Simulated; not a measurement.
# SiC− (sextet): correlated methods under varied settings

What do other methods and options give for SiC− (sextet) at this geometry, and how long do they take?

Method: the settings change from run to run; program: unnamed code, Gaussian basis.

13 further runs of the same task are left out: 8 that didn't finish, 5 set aside as unsound or not needed. Runs told in other sessions of the task aren't counted.

### Step 1. The geometry

The geometry is a PBE0/def2-TZVPD stationary point (not a proven minimum) of the parent state, kept for this charge and spin.

2 atoms, charge -1, spin multiplicity 6.

Atoms are counted from 1 here; the program's logs count them from 0.

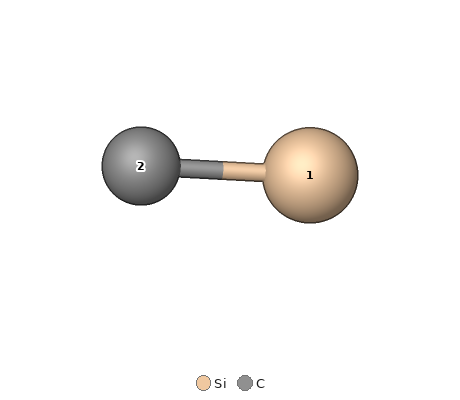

The geometry (silicon light orange, carbon grey); atoms are numbered from 1 in the order of the file.

### Step 2. CCSD/STO-3G

in.yaml

```yaml
crystal:
  periodic: [false, false, false]
  atoms:
    - {symbol: Si, position_ang: [0.000000, 0.000000, 0.000000]}
    - {symbol: C, position_ang: [0.000000, 0.000000, 1.817700]}
basis:
  gaussian: {orbitals: STO-3G}
total_charge: -1
magnetization: {spin_polarized: false, initial_magnetization: 5}
hamiltonian: {xc: {name: B3LYP}}
correlation: {method: ccsd, electrons: outside_noble_gas}
scf: {lower_state_search: off}
```

On the command line:

```sh
dft run in.yaml --threads 1 --pin off --events-out ev --progress --plain --max-ram 2393MiB
```

Output, cut to the lines that bear on the results:

```text
Functional definition: B3LYP
  name "B3LYP"
  cite "Stephens, Devlin, Chabalowski & Frisch, J. Phys. Chem. 98, 11623 (1994) doi:10.1021/j100096a001"
  cite "Becke, Phys. Rev. A 38, 3098 (1988) doi:10.1103/PhysRevA.38.3098"
  cite "Lee, Yang & Parr, Phys. Rev. B 37, 785 (1988) doi:10.1103/PhysRevB.37.785"
  cite "Vosko, Wilk & Nusair, Can. J. Phys. 58, 1200 (1980) doi:10.1139/p80-159"
[...]
159 factors; integrals over basis functions are off by at most 2.4e-5 eV
[...]
mean field -8794.28621888 eV, -323.1840575626 hartree, gradient 1.3e-6 eV, S^2 8.750000; 0 other end points of the search recorded, 0 dependent functions left out
6 core orbitals not correlated: weight in the atoms' cores, before any rotation towards them, 0.999 or more for the frozen orbitals, at most 0.000 for the correlated occupied ones
reference -8775.79620312 eV, -322.5045620164 hartree; 7, 2 occupied and 1, 6 virtual orbitals, 159 factors
second order -0.40846869 eV of doubles, -0.05334639 eV of singles
cycle   1  -0.61149351 eV  change   -1.5e-1 eV  update   4.0e-2
[...]
cycle  10  -0.72335263 eV  change   -2.4e-6 eV  update   1.2e-6
Total energy: -8776.51955575 eV, -322.5311447354 hartree
Checks for a lower state left out: stability, starts, cluster_reference, orbital_swaps, neighbouring_geometries, increment
```

Run time: 0.27 s. Hardware: 1 thread of Arm Neoverse V2, shared host.

From the report: correlation -0.7234 eV; T1 0.021; largest double amplitude 0.10. The orbitals are Kohn-Sham ones, so correlation energy and T1 don't compare with those on Hartree-Fock orbitals.

### Step 3. CCSD(T)/aug-cc-pVDZ

Changes to in.yaml since step 2:

```diff
@@ -6,3 +6,3 @@
 basis:
-  gaussian: {orbitals: STO-3G}
+  gaussian: {orbitals: aug-cc-pVDZ}
 total_charge: -1
@@ -10,3 +10,2 @@
 hamiltonian: {xc: {name: B3LYP}}
-correlation: {method: ccsd, electrons: outside_noble_gas}
-scf: {lower_state_search: off}
+correlation: {method: ccsd_t, electrons: outside_noble_gas}
```

Same command.

Output, cut to the lines that bear on the results:

```text
Functional definition: B3LYP
  name "B3LYP"
  cite "Stephens, Devlin, Chabalowski & Frisch, J. Phys. Chem. 98, 11623 (1994) doi:10.1021/j100096a001"
  cite "Becke, Phys. Rev. A 38, 3098 (1988) doi:10.1103/PhysRevA.38.3098"
  cite "Lee, Yang & Parr, Phys. Rev. B 37, 785 (1988) doi:10.1103/PhysRevB.37.785"
  cite "Vosko, Wilk & Nusair, Can. J. Phys. 58, 1200 (1980) doi:10.1139/p80-159"
[...]
520 factors; integrals over basis functions are off by at most 5.8e-4 eV
[...]
mean field -8907.36725161 eV, -327.3397088662 hartree, gradient 5.0e-7 eV, S^2 8.750000; 2 other end points of the search recorded, 0 dependent functions left out
[...]
6 core orbitals not correlated: weight in the atoms' cores, before any rotation towards them, 1.000 or more for the frozen orbitals, at most 0.000 for the correlated occupied ones
reference -8886.53778790 eV, -326.5742401936 hartree; 7, 2 occupied and 37, 42 virtual orbitals, 520 factors
second order -4.08491720 eV of doubles, -0.21143480 eV of singles
cycle   1  -4.77598066 eV  change   -4.8e-1 eV  update   6.8e-2
[...]
cycle  11  -4.98643800 eV  change   -3.0e-6 eV  update   6.7e-6
perturbative correction -0.19861541 eV, -0.0072989817 hartree
Total energy: -8891.72284131 eV, -326.7647873919 hartree
```

Wall time 2.4 s (1 thread of Arm Neoverse V2, shared host).

From the report: correlation -5.1851 eV; T1 0.026; largest double amplitude 0.04. The orbitals are Kohn-Sham ones, so correlation energy and T1 don't compare with those on Hartree-Fock orbitals.

### Step 4. NEVPT2(9,7)/def2-SVP

in.yaml

```yaml
crystal:
  periodic: [false, false, false]
  atoms:
    - {symbol: Si, position_ang: [0.000000, 0.000000, 0.000000]}
    - {symbol: C, position_ang: [0.000000, 0.000000, 1.817700]}
basis:
  gaussian: {orbitals: def2-SVP}
total_charge: -1
magnetization: {spin_polarized: false, initial_magnetization: 5}
correlation: {method: sc_nevpt2, electrons: outside_noble_gas, active_space: {window: {electrons: 9, orbitals: 7}, states: [{multiplicity: 6, weights: [0.5, 1, 1, 1]}]}}
output: {forces: true}
```

Launched as before.

Output, cut to the lines that bear on the results:

```text
Functional definition: HF
  name "HF"
  cite "Fock, Z. Phys. 61, 126 (1930) doi:10.1007/BF01340294"
  parent pbe
[...]
506 factors; integrals over basis functions are off by at most 2.3e-7 eV
[...]
mean field -8882.89156388 eV, -326.4402439323 hartree, gradient 2.8e-6 eV, S^2 8.750000; 0 other end points of the search recorded, 0 dependent functions left out
reference -8882.89156388 eV, -326.4402439323 hartree; 13, 8 occupied and 19, 24 virtual orbitals, 506 factors
state -8882.53246861 eV, -326.4270474248 hartree
state -8879.71974048 eV, -326.3236815724 hartree
state -8879.71974048 eV, -326.3236815724 hartree
state -8878.80147586 eV, -326.2899359701 hartree
state -8882.53246861 eV, -326.4270474248 hartree; corrected -8886.11507457 eV, -326.5587057652 hartree
state -8879.71974048 eV, -326.3236815724 hartree; corrected -8883.09686094 eV, -326.4477884603 hartree
state -8879.71974048 eV, -326.3236815724 hartree; corrected -8883.09686094 eV, -326.4477884603 hartree
state -8878.80147586 eV, -326.2899359701 hartree; corrected -8882.73612312 eV, -326.4345315899 hartree
[...]
Total energy: -8883.42496637 eV, -326.4598461123 hartree
Atom 0 at     0.000000     0.000000     0.000000 Å, force    -0.000000    -0.000000    -1.598601 eV/Å
Atom 1 at     0.000000     0.000000     1.817700 Å, force     0.000000     0.000000     1.598601 eV/Å
Dipole moment:    -0.000000    -0.000000    -0.271538 e Å
```

Wall time 0.84 s (1 thread of Arm Neoverse V2, shared host).

From the report: 5 determinants; active occupations (of the averaged states) 1.99, 1.29, 1.28, 1.28, 1.15, 1.00, 1.00.

### Step 5. BCCD(T)/def2-SVP

in.yaml

```yaml
crystal:
  periodic: [false, false, false]
  atoms:
    - {symbol: Si, position_ang: [0.000000, 0.000000, 0.000000]}
    - {symbol: C, position_ang: [0.000000, 0.000000, 1.817700]}
basis:
  gaussian: {orbitals: def2-SVP}
total_charge: -1
magnetization: {spin_polarized: true, initial_magnetization: 5}
hamiltonian: {xc: {name: r2SCAN}}
correlation: {method: bccd_t, electrons: all, diis_vectors: 1}
```

Same command.

Output, cut to the lines that bear on the results:

```text
Functional definition: r2SCAN
  name "r2SCAN"
  cite "Furness, Kaplan, Ning, Perdew & Sun, J. Phys. Chem. Lett. 11, 8208 (2020) doi:10.1021/acs.jpclett.0c02405"
  cite "Furness, Kaplan, Ning, Perdew & Sun, J. Phys. Chem. Lett. 11, 9248 (2020) doi:10.1021/acs.jpclett.0c03077"
  parent r2scan
[...]
310 factors; integrals over basis functions are off by at most 1.1e-3 eV
[...]
mean field -8901.75944914 eV, -327.1336259265 hartree, gradient 1.3e-6 eV, S^2 8.761084; 0 other end points of the search recorded, 0 dependent functions left out
reference -8882.73644607 eV, -326.4345434582 hartree; 13, 8 occupied and 19, 24 virtual orbitals, 310 factors
second order -3.77079123 eV of doubles, -0.14867457 eV of singles
cycle   1  -4.33535075 eV  change   -4.1e-1 eV  update   5.7e-2
[...]
cycle  15  -4.51799514 eV  change    5.4e-6 eV  update   2.5e-5
perturbative correction -0.12074654 eV, -0.0044373536 hartree
Total energy: -8887.37518776 eV, -326.6050140710 hartree
```

It took 2.8 s on 1 thread of Arm Neoverse V2, shared host.

From the report: ⟨S²⟩ of the determinant 8.761 (pure sextet: 8.75); correlation -4.6387 eV; largest double amplitude 0.06.

### Step 6. CASCI(5,6)/cc-pVDZ

in.yaml

```yaml
crystal:
  periodic: [false, false, false]
  atoms:
    - {symbol: Si, position_ang: [0.000000, 0.000000, 0.000000]}
    - {symbol: C, position_ang: [0.000000, 0.000000, 1.817700]}
basis:
  gaussian: {orbitals: cc-pVDZ}
total_charge: -1
magnetization: {spin_polarized: false, initial_magnetization: 5}
correlation: {active_space: {window: {electrons: 5, orbitals: 6}, fixed_orbitals: true}}
output: {forces: true}
```

The command is unchanged.

Output, cut to the lines that bear on the results:

```text
Functional definition: HF
  name "HF"
  cite "Fock, Z. Phys. 61, 126 (1930) doi:10.1007/BF01340294"
  parent pbe
[...]
318 factors; integrals over basis functions are off by at most 8.7e-4 eV
[...]
mean field -8886.43951308 eV, -326.5706286606 hartree, gradient 8.7e-7 eV, S^2 8.750000; 0 other end points of the search recorded, 0 dependent functions left out
reference -8886.43951308 eV, -326.5706286606 hartree; 13, 8 occupied and 19, 24 virtual orbitals, 318 factors
state -8886.43951308 eV, -326.5706286606 hartree
[...]
Total energy: -8886.43951308 eV, -326.5706286606 hartree
Atom 0 at     0.000000     0.000000     0.000000 Å, force     0.000000    -0.000000    -5.420145 eV/Å
Atom 1 at     0.000000     0.000000     1.817700 Å, force     0.000000    -0.000000     5.420145 eV/Å
Dipole moment:     0.000000    -0.000000     0.324655 e Å
```

Wall time 0.24 s (1 thread of Arm Neoverse V2, shared host).

From the report: 2 determinants; active occupations 1.00, 1.00, 1.00, 1.00, 1.00, 0.00. With so small a space the active step adds no correlation: the energy is the mean field's.

### Step 7. CCSD on UHF/def2-SVP

in.yaml

```yaml
crystal:
  periodic: [false, false, false]
  atoms:
    - {symbol: Si, position_ang: [0.000000, 0.000000, 0.000000]}
    - {symbol: C, position_ang: [0.000000, 0.000000, 1.817700]}
basis:
  gaussian: {orbitals: def2-SVP}
total_charge: -1
magnetization: {spin_polarized: true, initial_magnetization: 5}
correlation: {method: ccsd, electrons: valence}
accuracy: high
scf: {omitted_lower_state_checks: [cluster_reference]}
output: {forces: true}
```

Same command.

Output, cut to the lines that bear on the results:

```text
Functional definition: HF
  name "HF"
  cite "Fock, Z. Phys. 61, 126 (1930) doi:10.1007/BF01340294"
  parent pbe
[...]
549 factors; integrals over basis functions are off by at most 3.8e-9 eV
[...]
mean field -8883.03333447 eV, -326.4454539057 hartree, gradient 5.5e-8 eV, S^2 8.778671; 0 other end points of the search recorded, 0 dependent functions left out
6 core orbitals not correlated: weight in the atoms' cores, before any rotation towards them, 1.000 or more for the frozen orbitals, at most 0.000 for the correlated occupied ones
reference -8883.03333447 eV, -326.4454539057 hartree; 7, 2 occupied and 19, 24 virtual orbitals, 549 factors
second order -3.12617819 eV of doubles, -0.00000000 eV of singles
cycle   1  -3.66829104 eV  change   -5.4e-1 eV  update   7.2e-2
[...]
cycle  24  -3.97549996 eV  change   3.0e-10 eV  update  5.4e-10
[...]
Total energy: -8887.00883443 eV, -326.5915508344 hartree
Atom 0 at     0.000000     0.000000     0.000000 Å, force     0.000000    -0.000000    -5.179033 eV/Å
Atom 1 at     0.000000     0.000000     1.817700 Å, force    -0.000000     0.000000     5.179033 eV/Å
Dipole moment:     0.000000    -0.000000     0.117145 e Å
Checks for a lower state left out: cluster_reference
```

Wall time 1.4 s (1 thread of Arm Neoverse V2, shared host).

From the report: ⟨S²⟩ of the determinant 8.779 (pure sextet: 8.75); correlation -3.9755 eV; T1 0.044; largest double amplitude 0.06.

### Step 8. CCSDT(Q)/B/STO-3G

in.yaml

```yaml
crystal:
  periodic: [false, false, false]
  atoms:
    - {symbol: Si, position_ang: [0.000000, 0.000000, 0.000000]}
    - {symbol: C, position_ang: [0.000000, 0.000000, 1.817700]}
basis:
  gaussian: {orbitals: STO-3G}
total_charge: -1
magnetization: {spin_polarized: true, initial_magnetization: 5}
hamiltonian: {xc: {name: B3LYP}, pseudopotentials: {relativity: scalar}}
correlation: {method: ccsdt_q_b, electrons: outside_noble_gas}
accuracy: high
output: {forces: true}
```

The command is unchanged.

Output, cut to the lines that bear on the results:

```text
Functional definition: B3LYP
  name "B3LYP"
  cite "Stephens, Devlin, Chabalowski & Frisch, J. Phys. Chem. 98, 11623 (1994) doi:10.1021/j100096a001"
  cite "Becke, Phys. Rev. A 38, 3098 (1988) doi:10.1103/PhysRevA.38.3098"
  cite "Lee, Yang & Parr, Phys. Rev. B 37, 785 (1988) doi:10.1103/PhysRevB.37.785"
  cite "Vosko, Wilk & Nusair, Can. J. Phys. 58, 1200 (1980) doi:10.1139/p80-159"
[...]
224 factors; integrals over basis functions are off by at most 6.3e-9 eV
[...]
mean field -8807.26429605 eV, -323.6609931016 hartree, gradient 2.8e-8 eV, S^2 8.750355; 0 other end points of the search recorded, 0 dependent functions left out
6 core orbitals not correlated: weight in the atoms' cores, before any rotation towards them, 0.999 or more for the frozen orbitals, at most 0.000 for the correlated occupied ones
reference -8788.78420585 eV, -322.9818623131 hartree; 7, 2 occupied and 1, 6 virtual orbitals, 224 factors
second order -0.40963596 eV of doubles, -0.05154259 eV of singles
cycle   1  -0.60870535 eV  change   -1.5e-1 eV  update   4.0e-2
[...]
cycle  20  -0.72053395 eV  change  -3.8e-10 eV  update  7.0e-10
perturbative correction 0.00000000 eV, 0.0000000000 hartree
[...]
Total energy: -8789.50473980 eV, -323.0083414475 hartree
Relativity: scalar
Atom 0 at     0.000000     0.000000     0.000000 Å, force    -0.000000    -0.000000    -6.937592 eV/Å
Atom 1 at     0.000000     0.000000     1.817700 Å, force     0.000000     0.000000     6.937592 eV/Å
Dipole moment:    -0.000000     0.000000    -0.076747 e Å
```

It took 3.5 s on 1 thread of Arm Neoverse V2, shared host.

From the report: ⟨S²⟩ of the determinant 8.750 (pure sextet: 8.75); correlation -0.7205 eV; T1 0.021; largest double amplitude 0.10. The orbitals are Kohn-Sham ones, so correlation energy and T1 don't compare with those on Hartree-Fock orbitals.

### Step 9. CCSD/aug-cc-pVDZ

in.yaml

```yaml
crystal:
  periodic: [false, false, false]
  atoms:
    - {symbol: Si, position_ang: [0.000000, 0.000000, 0.000000]}
    - {symbol: C, position_ang: [0.000000, 0.000000, 1.817700]}
basis:
  gaussian: {orbitals: aug-cc-pVDZ}
total_charge: -1
magnetization: {spin_polarized: true, initial_magnetization: 5}
hamiltonian: {xc: {name: r2SCAN}}
correlation: {method: ccsd, electrons: outside_noble_gas}
output: {forces: true}
```

Launched as before.

Output, cut to the lines that bear on the results:

```text
Functional definition: r2SCAN
  name "r2SCAN"
  cite "Furness, Kaplan, Ning, Perdew & Sun, J. Phys. Chem. Lett. 11, 8208 (2020) doi:10.1021/acs.jpclett.0c02405"
  cite "Furness, Kaplan, Ning, Perdew & Sun, J. Phys. Chem. Lett. 11, 9248 (2020) doi:10.1021/acs.jpclett.0c03077"
  parent r2scan
[...]
520 factors; integrals over basis functions are off by at most 5.8e-4 eV
[...]
mean field -8905.79490458 eV, -327.2819261787 hartree, gradient 5.8e-6 eV, S^2 8.760369; 5 other end points of the search recorded, 0 dependent functions left out
6 core orbitals not correlated: weight in the atoms' cores, before any rotation towards them, 1.000 or more for the frozen orbitals, at most 0.000 for the correlated occupied ones
reference -8886.68794601 eV, -326.5797584026 hartree; 7, 2 occupied and 37, 42 virtual orbitals, 520 factors
second order -4.04483310 eV of doubles, -0.14032201 eV of singles
cycle   1  -4.64137267 eV  change   -4.5e-1 eV  update   6.7e-2
[...]
cycle  14  -4.85684333 eV  change    1.2e-6 eV  update   1.1e-6
[...]
Total energy: -8891.54478935 eV, -326.7582441030 hartree
Atom 0 at     0.000000     0.000000     0.000000 Å, force    -0.000000     0.000000    -5.035507 eV/Å
Atom 1 at     0.000000     0.000000     1.817700 Å, force     0.000000    -0.000000     5.035507 eV/Å
Dipole moment:     0.000000    -0.000000     0.347489 e Å
```

It took 13 s on 1 thread of Arm Neoverse V2, shared host.

From the report: ⟨S²⟩ of the determinant 8.760 (pure sextet: 8.75); correlation -4.8568 eV; T1 0.017; largest double amplitude 0.04. The orbitals are Kohn-Sham ones, so correlation energy and T1 don't compare with those on Hartree-Fock orbitals.

### Step 10. NEVPT2(5,10)/6-31++G**

in.yaml

```yaml
crystal:
  periodic: [false, false, false]
  atoms:
    - {symbol: Si, position_ang: [0.000000, 0.000000, 0.000000]}
    - {symbol: C, position_ang: [0.000000, 0.000000, 1.817700]}
basis:
  gaussian: {orbitals: "6-31++G**"}
total_charge: -1
magnetization: {spin_polarized: false, initial_magnetization: 5}
correlation: {method: sc_nevpt2, electrons: outside_noble_gas, active_space: {window: {electrons: 5, orbitals: 10}}}
accuracy: high
output: {forces: true}
```

Same command.

Output, cut to the lines that bear on the results:

```text
Functional definition: HF
  name "HF"
  cite "Fock, Z. Phys. 61, 126 (1930) doi:10.1007/BF01340294"
  parent pbe
[...]
704 factors; integrals over basis functions are off by at most 3.3e-9 eV
[...]
mean field -8886.40567881 eV, -326.5693852741 hartree, gradient 1.0e-8 eV, S^2 8.750000; 4 other end points of the search recorded, 0 dependent functions left out
reference -8886.40567881 eV, -326.5693852741 hartree; 13, 8 occupied and 29, 34 virtual orbitals, 704 factors
state -8886.78727205 eV, -326.5834085670 hartree
state -8886.78727205 eV, -326.5834085670 hartree; corrected -8889.70272210 eV, -326.6905493804 hartree
[...]
Total energy: -8889.70272210 eV, -326.6905493804 hartree
Atom 0 at     0.000000     0.000000     0.000000 Å, force     0.000000     0.000000    -3.383595 eV/Å
Atom 1 at     0.000000     0.000000     1.817700 Å, force    -0.000000    -0.000000     3.383595 eV/Å
Dipole moment:     0.063032     0.069612    -0.471561 e Å
```

Run time: 16 s. Hardware: 1 thread of Arm Neoverse V2, shared host.

From the report: 252 determinants; active occupations 1.00, 1.00, 0.99, 0.99, 0.99, 0.01, 0.01, 0.00, 0.00, 0.00.

### Step 11. All runs side by side

Where basis and cores are those of an earlier UCCSDT(Q)/aug-cc-pVDZ run (-8891.8357 eV), and the records show the same count of frozen orbitals and kind of state, the miss against it is given; a blank cell means that this couldn't be shown.

```
                                                level         correlated  functions  energy (eV)  from UCCSDT(Q) (meV)    time
                      CCSD/STO-3G (on B3LYP orbitals)  outside noble gas         14   -8776.5196                        0.27 s
              CCSD(T)/aug-cc-pVDZ (on B3LYP orbitals)  outside noble gas         50   -8891.7228                 112.8   2.4 s
        NEVPT2(9,7)/def2-SVP (mean of several states)  outside noble gas         32   -8883.4250                        0.84 s
                BCCD(T)/def2-SVP (on r2SCAN orbitals)                all         32   -8887.3752                         2.8 s
                                   CASCI(5,6)/cc-pVDZ                            32   -8886.4395                        0.24 s
                                 CCSD on UHF/def2-SVP            valence         32   -8887.0088                         1.4 s
CCSDT(Q)/B/STO-3G (on B3LYP orbitals, relativity set)  outside noble gas         14   -8789.5047                         3.5 s
                CCSD/aug-cc-pVDZ (on r2SCAN orbitals)  outside noble gas         50   -8891.5448                 290.9    13 s
                               NEVPT2(5,10)/6-31++G**  outside noble gas         42   -8889.7027                          16 s
```

### Step 12. Outcome

| quantity | value |
| --- | --- |
| runs | 9 |
| quickest | CASCI(5,6)/cc-pVDZ, 0.24 s |
| slowest | NEVPT2(5,10)/6-31++G**, 16 s |

Total energies in different bases, with other cores or another treatment of relativity can't be set against each other. NEVPT2(5,10)/6-31++G** took 65 times as long as CASCI(5,6)/cc-pVDZ; the jobs differ in more than the method. Among the correlated runs with a miss given, it spans +113 to +291 meV. Cores frozen from Kohn-Sham orbitals shift the total energy.
